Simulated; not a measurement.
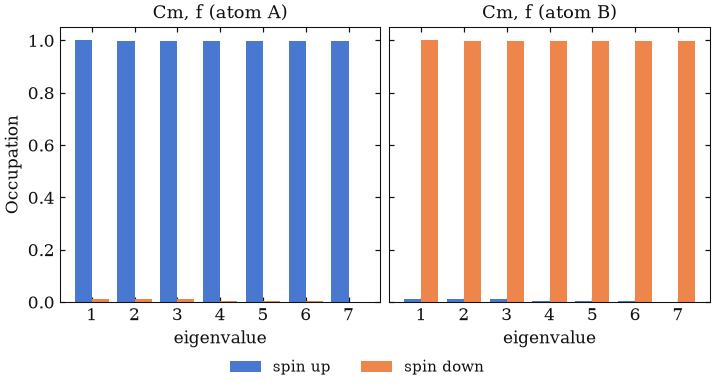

Write a caption with the findings.

Eigenvalues of the local occupation matrix of the f shell, one panel for each unlike atom (Löwdin-orthogonalised atomic projectors). System: CmBi, space group Fm-3m (No. 225), 4 atoms in the cell, a database entry, rescaled. Computed with an electronic-structure code: DFT with PBE, PAW plane waves, Ueff = 5.27 eV on Cm f, spin-polarised, 6×3×6 k mesh, 420 eV cutoff, Fermi-Dirac smearing of 0.1 eV.

Counting eigenvalues over 0.6 as filled, Cm (atom A) has 7 filled f states (f⁷), 7 up and 0 down; the eigenvalues sum to 7.0; Cm (atom B) has 7 filled f states (f⁷), 0 up and 7 down; the eigenvalues sum to 7.0.

The run may have settled in a state above the lowest, so this need not be the ground state. Spin-orbit coupling is left out, which matters for Cm and Bi.

The run behind this (4 atoms in its input) took 3 min (wall time) on one thread (processor not recorded). The program was a development build.
